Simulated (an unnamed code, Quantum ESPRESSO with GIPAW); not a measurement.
# CaCl₂: the ⁴³Ca central transition at 9.4 and 18.8 T

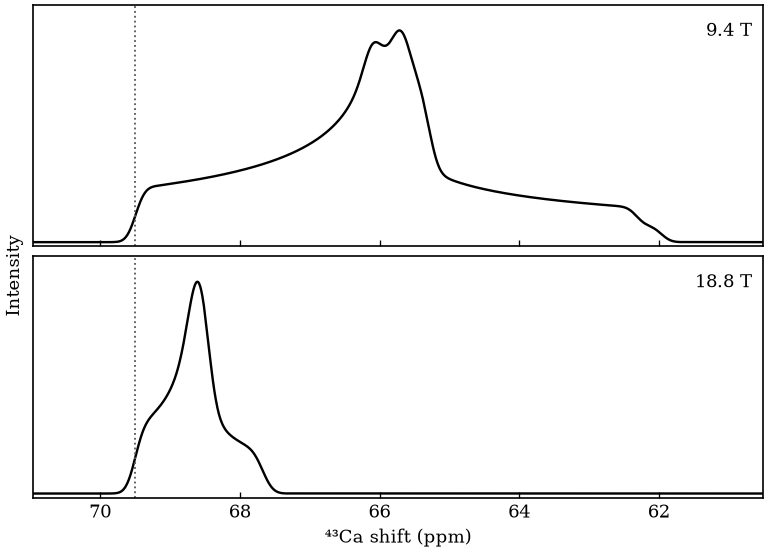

CaCl₂, orthorhombic, space group Pnnm (No. 58). GIPAW with PBEsol, as programmed for Quantum ESPRESSO, gave the shielding tensors, after the atoms had been relaxed in the given cell. The field gradients at the nuclei come from a PBEsol calculation by the unnamed code on the same atoms. Shifts (zero: Ca²⁺ in water) follow from the shieldings by a line fitted to 4 measured values of other solids, which scatter about it by 3.1 ppm. ⁴³Ca has spin 7/2. Drawn is its central transition under fast spinning, to second order in the quadrupolar coupling, with 0.25 ppm of broadening; dotted lines mark the isotropic shift.

```
site        neighbours  atoms in the computed cell  shift (ppm)  C_Q (MHz)     η
  Ca  six Cl at 2.74 Å                           2         69.5       0.87  0.89
```

The steps and horns of the line aren't separate sites; they belong to crystallites turned differently against the field. The second-order effect pulls the line to the right of its isotropic position, the centre of gravity of Ca by 3.4 ppm at 9.4 T and by 0.8 ppm at 18.8 T. In ppm it falls with the square of the field, so the width shrinks by the same factor, 4.0.

Measured cost of this study's runs, whether or not they are used above (PBEsol, CaCl2, 6 atoms, k-mesh 3×3×4), on shared hosts:

| program | run | cutoff | hardware | wall time |
| --- | --- | --- | --- | --- |
| unnamed code | SCF and fields at the nuclei | 420 eV | 4 threads of Arm Neoverse N1 | 1.5 s |

Each time is that of one step. Some steps read the files of earlier runs, which need not all be listed here.

[This study's Quantum ESPRESSO runs used a patched development version (8.0dev).]
